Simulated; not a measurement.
# C (Fd-3m): Hf_C, q = +1, part 2 of 2

Aim: the structure, spin and electronic states of Hf_C in C (Fd-3m) with charge +1. The model is a cell of 128 host atoms with 1 C taken out and 1 Hf put in.

Plane-wave PAW DFT, PBEsol; relaxation and single points of a defect supercell at fixed charge in a uniform background.

So far: Set-up; Relaxation, PBEsol.

In doubt: warnings of the run leave room for a lower electronic state (step 2), so energies may not be the lowest and differences between runs may mislead.

## 2. Relaxation, PBEsol (continued)

Level of this step: plane-wave PAW DFT, PBEsol; relaxation of all atoms of a defect supercell at fixed charge in a uniform background; PAW set soft_1.

Step by step:

| step | energy less that of the first step (eV) | largest force component (eV/Å) |
| --- | --- | --- |
| 1 | 0.0000 | 23.6966 |
| 2 | -19.9677 | 10.3146 |
| 3 | -27.7549 | 1.8829 |
| 4 | -28.0309 | 1.2800 |
| 5 | -28.2267 | 0.5315 |
| 6 | -28.3165 | 0.9559 |
| 7 | -28.3883 | 0.5265 |
| 8 | -28.3205 | 0.8692 |
| 9 | -28.4042 | 0.3587 |
| 10 | -28.2030 | 2.0371 |
| 11 | -28.4158 | 0.2095 |
| 12 | -28.4166 | 0.0879 |
| 13 | -28.4187 | 0.0278 |
| 14 | -28.4188 | 0.0225 |
| 15 | -28.4188 | 0.0030 |

Relaxation steps 8, 10 were tried and not accepted.

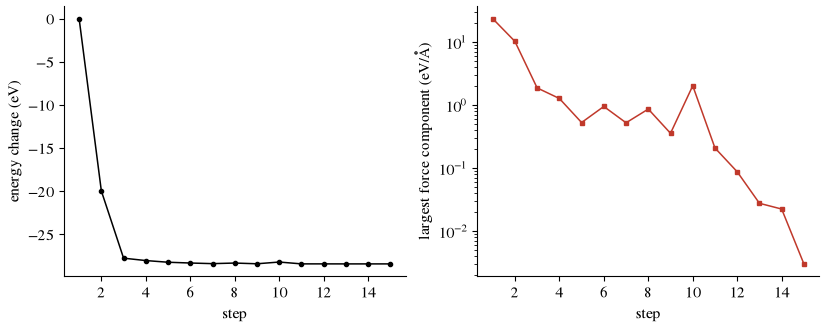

Energy and largest force along the relaxation.

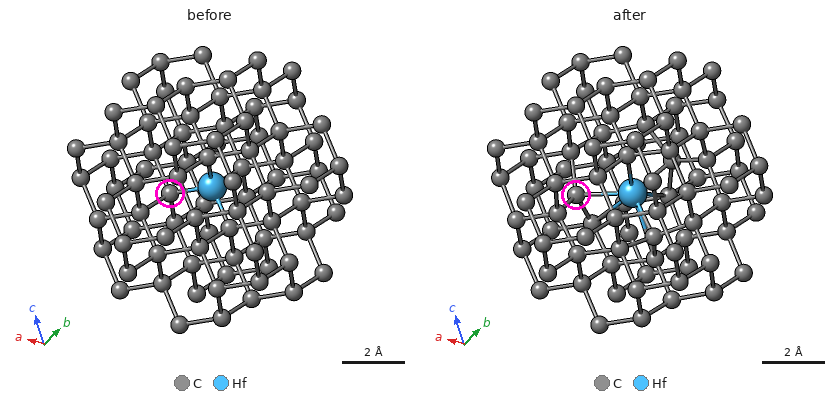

Before and after: the atoms that start within 5 Å of the centre. C78, which moves most, is ringed if it is among them.

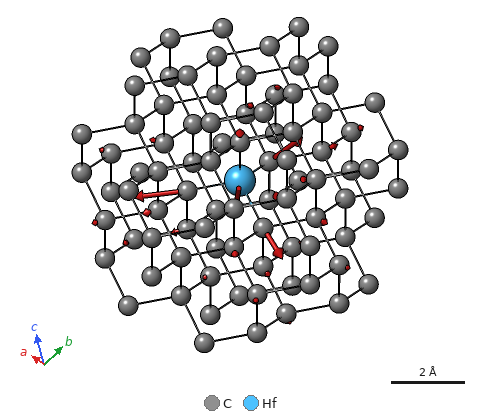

Displacements in the relaxation from the typed sites near the centre, exaggerated; the longest in the cell stands for 0.47 Å.

The atoms that moved most (Å, from the sites as typed, ahead of the random displacement):

| atom | dx | dy | dz | length |
| --- | --- | --- | --- | --- |
| C78 | -0.261 | 0.334 | -0.211 | 0.473 |
| C54 | 0.333 | -0.260 | -0.210 | 0.472 |
| Hf85 | -0.212 | -0.211 | -0.305 | 0.427 |
| C84 | -0.167 | -0.167 | 0.277 | 0.364 |
| C86 | 0.065 | 0.065 | 0.061 | 0.111 |
| C61 | 0.076 | -0.062 | 0.010 | 0.099 |
| C109 | -0.062 | 0.076 | 0.010 | 0.099 |
| C77 | -0.061 | 0.056 | -0.045 | 0.094 |

The largest force component ends at 0.0030 eV/Å, within the tolerance of 0.02 eV/Å. The energy fell by 28.42 eV, counted from the randomly displaced start.

Neighbours of Hf85 at the end:

```csv
atom,distance (Å)
C54,1.888
C78,1.888
C84,1.894
C86,2.071
C77,2.239
C53,2.240
C83,2.285
C46,2.546
C79,2.549
C55,2.550
```

## 3. Levels and charges at this geometry

The relaxed structure is kept and the sampling changed to a 2×2×2 shifted mesh. This run also reports how far each state near the gap is spread, and the spin density at the nuclei.

The sampling is now a 2×2×2 shifted mesh.

qp1_M1.point/input.yaml reads:

```yaml
crystal:
  checkpoint: "../qp1_M1.relax.run"
  host: checkpoint
total_charge: 1
basis:
  ecutwfc: 420
  xc_grid: 2
hamiltonian:
  xc: pbesol
  pseudopotentials: { kind: paw, paw: { folder: soft_1 }, xc_functional: pbe }
kpoints:
  mp_grid: { grid: [2, 2, 2], shift: [0.5, 0.5, 0.5] }
magnetization:
  spin_polarized: true
  initial_magnetization: 1
  spin_locking: { lock_magnetization: hard }
scf:
  occupations: { method: fermi_dirac, width: 0.01 }
  max_iter: 100
output:
  forces: true
  eigenvalues: true
  charged_corrections:
    epsilon: 5.87
    static_epsilon: 5.87
    defect_position: [0.5, 0.5, 0.5]
  eigenstates: { localisation: true }
  populations: true
  efg: {}
checkpoint:
  read: "../qp1_M1.relax.run"
  write: "../qp1_M1.point.run"
  compress: false
  write_wavefunctions: false
  write_every: 100000
```

Launch:

```bash
$ dft run input.yaml --threads 4 --pin off --max-ram 7536MiB --backend cpu --events-out ev --progress --plain --runs-dir out
```

Numbers of over 12 decimals in the logs are rounded to 6 here.

The program printed:

```text
[...]
crystal.checkpoint: the structure is that of <dir>, a `relax` run, at its step 15: its result, under pbesol at a charge of 1 e; 128 atoms read, 0 with a starting moment; crystal.structure_sha256 for this input is
Hf: output.efg is read without spin–orbit coupling, which moves field gradients at and beside such atoms by some per cent and up to a factor of two; PAW files take it under magnetization.noncollinear and magnetization.spin_orbit
[...]
Crystal: 128 atoms, lattice volume = 718.100 Å³
Basis set: ecut = 420 eV, 14163 PW (Γ), exchange–correlation on 144×144×144 points (8 copies of the dense FFT grid, shifted against one another)
Bands: 395, of which v1, the nominal top of the filled ones, is band 267 counted from 1 (266 counted from 0)
Symmetry: 1 space group operations
[...]
k-points: 4 of 8 (time reversal used)
[...]
Starting moments: Σ|m| = 1 μB on 128 of 128 sites; this step starts from the density that it was given
[...]
iter 1 solved again at ethr=7.30e-6 eV; its pass at ethr=3.10e-3 eV (dr2=3.89e-2 eV) is discarded
[...]
SCF iter   8: F=-46926.899250 eV  HF=-46926.899250 eV  |F-HF|=5.06e-9  |Δ(HF+E_count)|=   2.19e-8  Δρ=6.25e-7 (↑3.55e-7 ↓6.25e-7)  dr2=7.33e-9  dr2_m=5.07e-10  M=1.000 μB ∫|m|=1.063 μB  ethr=9.61e-12  ⟨swp⟩=3.4  Hψ=7326  notcnv=0
SCF 1 converged in 8 iterations: F = -46926.899250 eV  dr2 = 7.33e-9
[...]
SCF converged after 8 iterations
Stability checked in part: among states of this total moment the steps that led to this state did not find it unstable. No probe was made; neither looks for a lower state of another moment (fixed_total_moment; see scf.lower_state_search)
Magnetization: 1.0000 μB (267.0000 up, 266.0000 down)
Absolute magnetization: 1.0644 μB (∫|ρ↑−ρ↓|, with the PAW one-centre terms)
[...]
Per-site moments (μB) at R_I (Å): [(3.069182274856511e-5, 0.633921), (0.000701252, 0.633657), (5.477425222421191e-5, 0.632673), [... 125 left out ...]
Free energy (F): -46926.899250 eV
[...]
Internal energy: -46926.899250 eV  (E = F + TS)
E sigma→0 (E₀):  -46926.899250 eV
Fermi energy:    14.453451 (↑ 15.990678, ↓ 14.318829) eV
[...]
--- Forces (eV/Å), atoms counted from 1 ---
  atom   1  C      0.03421298     0.03437056     0.02117236
  atom   2  C     -0.03639364    -0.03661137    -0.02131184
  [... 51 atoms left out ...]
  atom  54  C     -0.28506297     0.18807824    -0.02179111
  atom  55  C      0.20317674     0.02244128    -0.10198680
  [... 22 atoms left out ...]
  atom  78  C      0.18709115    -0.28818769    -0.01546105
  [... 4 atoms left out ...]
  atom  83  C      0.03329462     0.03422560    -0.00393388
  atom  84  C     -0.08941906    -0.08125722     0.04567155
  atom  85  Hf     0.06799363     0.06353271    -0.15326635
  atom  86  C     -0.08551357    -0.08649164    -0.04790922
  atom  87  C      0.05744651     0.05798863    -0.01384715
  [... 5 atoms left out ...]
  atom  93  C      0.05789356    -0.00905200     0.03755247
  [... 23 atoms left out ...]
  atom 117  C     -0.00982633     0.05830037     0.03744192
  [... 11 atoms left out ...]
  max |Σ_I F_I| component: 1.18e-4 eV/Å
--- PAW observables at the nuclei: V_zz in 10²¹ V/m², potentials from the cell's mean, atoms counted from 1 ---
  [... 106 lines on atoms farther from the defect left out ...]
  atom  54  C  V_zz =    -3.539709   η = 0.4492   by run symmetry: allowed
            electrostatic potential = -420.789942 V   contact ρ = 860.525360 e/Å³   contact ρ_s (e/Å³): all electrons +0.088834, valence +0.277853
  atom  55  C  V_zz =    +0.520672   η = 0.6941   by run symmetry: allowed
[...]
atom  78  C  V_zz =    -3.525016   η = 0.4508   by run symmetry: allowed
[...]
atom  83  C  V_zz =    -0.746624   η = 0.4492   by run symmetry: allowed
[...]
atom  84  C  V_zz =    -4.977760   η = 0.3376   by run symmetry: allowed
[...]
atom  85  Hf V_zz =   -10.378144   η = 0.1160   by run symmetry: allowed
[...]
atom  86  C  V_zz =    -3.844842   η = 0.0045   by run symmetry: allowed
[...]
atom  87  C  V_zz =    -0.387694   η = 0.7699   by run symmetry: allowed
[...]
atom  93  C  V_zz =    -0.263922   η = 0.6561   by run symmetry: allowed
[...]
atom 117  C  V_zz =    -0.264845   η = 0.6605   by run symmetry: allowed
[...]
--- Charged-cell corrections in eV (Makov–Payne, q = +1.000 e, ε = 5.870) ---
[...]
E_corr1          = +0.395605  (monopole, q²α_M/2εL)
[...]
--- Band table (eV; the first three rows and the last of 8) ---
[...]
[... further k-points left out ...]
--- Löwdin populations: 128 sites ---
  site symbol       q [e]    m [muB]
     0      C      3.9822    -0.0000
     1      C      3.9824     0.0012
  [... 51 atoms left out ...]
    53      C      4.0778     0.2012
    54      C      3.9791     0.0169
  [... 22 atoms left out ...]
    77      C      4.0772     0.2028
  [... 4 atoms left out ...]
    82      C      3.9853     0.0081
    83      C      4.1417     0.0329
    84     Hf     25.1540     0.2049
    85      C      4.2282    -0.0003
    86      C      3.9774     0.0025
  [... 5 atoms left out ...]
    92      C      3.9741     0.0026
  [... 23 atoms left out ...]
   116      C      3.9741     0.0026
  [... 11 atoms left out ...]
  spilling = 0.003203 (of n_electrons = 533.000000)
```

It took 4.6 min on 4 threads of Arm Neoverse V1, shared host; peak memory 5.7 GiB; 18 min of CPU time.

The column dr2 measures how far the density is from self-consistency, as an energy; F and HF (Harris–Foulkes) agree once it is small.

Under PBEsol at a 2×2×2 shifted mesh the largest force component on this structure is 0.32 eV/Å, so it isn't at rest in these settings.

States next to the filling edge at the first k-point, on the run's own zero (eigenstates.tsv). The participation number counts the atoms that a state is spread over, of 128; bands count from 0.

```csv
spin,band,energy (eV),occupation,participation,largest share on,share
down,260,12.841,1.00,24.4,Hf85,0.10
down,261,13.095,1.00,59.0,C86,0.08
down,262,13.436,1.00,54.3,C84,0.09
down,263,13.581,1.00,98.5,C78,0.03
down,264,13.596,1.00,17.5,C86,0.20
down,265,14.101,1.00,22.8,C84,0.14
down,266,14.536,0.00,12.4,Hf85,0.16
down,267,17.703,0.00,6.5,Hf85,0.38
down,268,17.738,0.00,7.4,Hf85,0.35
down,269,18.337,0.00,64.8,Hf85,0.07
down,270,18.346,0.00,80.3,Hf85,0.04
up,261,13.055,1.00,56.3,C86,0.10
up,262,13.387,1.00,41.0,C84,0.11
up,263,13.507,1.00,71.3,C78,0.05
up,264,13.561,1.00,17.2,C86,0.20
up,265,14.022,1.00,27.3,C84,0.14
up,266,14.229,1.00,18.3,Hf85,0.13
up,267,17.635,0.00,6.3,Hf85,0.38
up,268,17.646,0.00,7.1,Hf85,0.36
up,269,18.274,0.00,47.6,Hf85,0.09
up,270,18.312,0.00,74.8,Hf85,0.04
up,271,18.432,0.00,100.0,Hf85,0.03
```

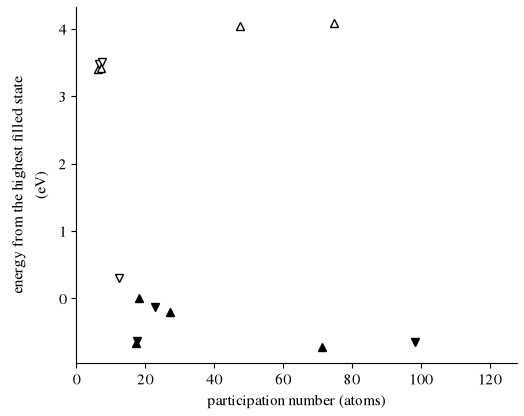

States next to the filling edge at the first k-point: energy against spread. Filled marks are occupied, open marks empty; triangles up and down are the spins.

Under PBEsol at the first k-point of a 2×2×2 shifted mesh, the highest filled state is spin up, spread over 18 of 128 atoms, and the lowest empty one, 0.31 eV above it, is spin down, spread over 12 of 128 atoms.

Löwdin populations of the atoms near the centre, and their excess over far atoms of the same element, which can also hold differences between inequivalent host sites (the log counts sites from 0):

| atom | distance from the centre (Å) | electrons | excess |
| --- | --- | --- | --- |
| Hf85 | 0.43 | 25.154 | - |
| C86 | 1.65 | 4.228 | 0.246 |
| C84 | 1.89 | 4.142 | 0.159 |
| C54 | 2.00 | 4.078 | 0.095 |
| C78 | 2.01 | 4.077 | 0.095 |
| C93 | 2.52 | 3.974 | -0.008 |
| C117 | 2.52 | 3.974 | -0.008 |
| C87 | 2.53 | 3.977 | -0.005 |

The largest moments in the atoms' spheres: C78 0.10, C54 0.10, Hf85 0.08, C72 0.02, C24 0.02, C84 0.02 μB.

Isotropic hyperfine couplings from the contact spin densities (Fermi contact term with core polarisation, no dipolar part), the largest:

```
atom  isotope  distance from the centre (Å)  contact spin density (e/Å³)  A (MHz)
 C24      13C                          3.93                       0.0968     16.1
 C72      13C                          3.93                       0.0968     16.1
 C78      13C                          2.01                       0.0900     15.0
 C54      13C                          2.00                       0.0888     14.8
Hf85    177Hf                          0.43                       -0.516    -13.9
C115      13C                          2.59                       0.0562      9.4
 C91      13C                          2.59                       0.0559      9.3
  C5      13C                          5.03                       0.0407      6.8
C102      13C                          3.94                       0.0345      5.8
 C30      13C                          3.94                       0.0340      5.7
```

From the caveats of place-levels on the PBEsol run of this state at a 2×2×2 shifted mesh, each cut to its opening words:

- charge +1 (1 μB): it parts from the run at its places by a charge that spreads by about 1.6 Å along one vector (1.4 Å or more is wide), by its potential at epsilon 5.87, taken [...]

## 4. Summary of results

- charge: +1
- total moment: 1.00 μB, locked in the input
- energy gained in the first finished relaxation of this state as set up: 28.42 eV, from the randomly displaced start
- largest displacement from the ideal sites: 0.47 Å
- neighbours of Hf85: C 1.89, C 1.89, C 1.89, C 2.07, C 2.24, C 2.24, C 2.29 Å
- correction by place-levels, image charge and alignment (PBEsol): 0.82 eV
- move of Hf85 off its site: 0.43 Å
- highest filled state at the first k-point: spin up, spread over 18 of 128 atoms
- lowest empty state at the first k-point: 0.31 eV above it, spin down, spread over 12 of 128 atoms

What this shows: At charge +1 the cell relaxes by 28.42 eV from its start (a figure that depends in part on that start) in its first finished relaxation; after the last one (PBEsol) atoms stand up to 0.47 Å from the ideal sites; at the first k-point the highest filled state is spread over 18 of 128 atoms and the lowest empty one lies 0.31 eV above it. place-levels (PBEsol) holds charge +1 at 1 μB, and puts (+1/0) at 0.22 eV above the valence top, with a gap of 4.02 eV. The energy fell by 28.419 eV from the randomly displaced start; against the sites as typed, C78 ends farthest off, by 0.47 Å. Against a neutral run at the same places, place-levels reads the difference in charge as wide (1.62 Å where it is widest against the cell, wide from 1.42 Å); the carrier so read can be that of either run. Keep in mind: PBEsol makes the gap too small and tends to spread out bound carriers; spin–orbit coupling, which can matter with heavy atoms, is left out; force components of up to 0.32 eV/Å remain in a run at the final settings.

[Logs are printed without paths, hosts, clocks, repeated set-up lines and the standing remarks that a program may print on its own settings, such as how far it seeks lower states.]

[Hosts, paths, dates, database ids (printed as entryN), source tags and the programs' standing remarks are cut or masked in the printed files.]

[A defect's name tells the site on which it was built; relaxed atoms can leave that site.]

[For some hosts the program warned that the k-mesh of the response run may be too coarse for force constants and the static dielectric constant; such warnings are not shown here.]
